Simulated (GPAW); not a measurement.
Two runs for the Si K edge of atom 5 in CuSi2P3 (P3m1). Run A: GPAW, LDA, excited-electron core hole (neutral cell), 24-atom cell with 7.5 Å between holes, 3×3×3 k points, dipole transitions, Gaussian full width 0.9 eV up to 4 eV, rising linearly to 3.5 eV at 25 eV. Run B has a fault in its input.

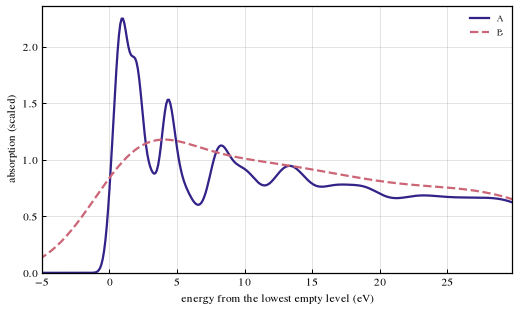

Energy from the lowest empty level; intensity scaled to a mean of 1 over the first 20 eV.

Q: What went wrong in run B?

The broadening is far too large. Against the first run the r.m.s. difference is 35 %. Another feature, at 4.0 eV (1.18), becomes the highest below 16 eV; the one at 0.9 eV is gone. Other settings could leave a like mark; this is the one that was changed.

Wall times of the underlying runs (GPAW, LDA, CuSi2P3, cutoff 430 eV), all on 4 MPI ranks of Arm Neoverse V1, shared host:

| run | atoms | k-mesh | spectrum's k-mesh | empty bands | core hole | wall time |
| --- | --- | --- | --- | --- | --- | --- |
| SCF | 6 | 8×8×3 | – | – | – | 33 s |
| core-level spectrum | 24 | 3×3×2 | 3×3×3 | 263 | XCH | 11 min |
| core-level spectrum (altered settings) | 24 | 3×3×2 | 3×3×3 | 263 | XCH | 11 min |

[Hosts, paths, dates, database ids (printed as entryN), source tags and the programs' standing remarks are cut or masked in the printed files.]

[Lists of maxima count a maximum above −3 eV only where it reaches 4 % of the highest in the window and stands out from its surroundings by 2 % of it (1.5 % where it reaches 55 %); shoulders and weaker maxima are passed over, and of the rest the first, up to two pre-edge ones and the few strongest are named.]
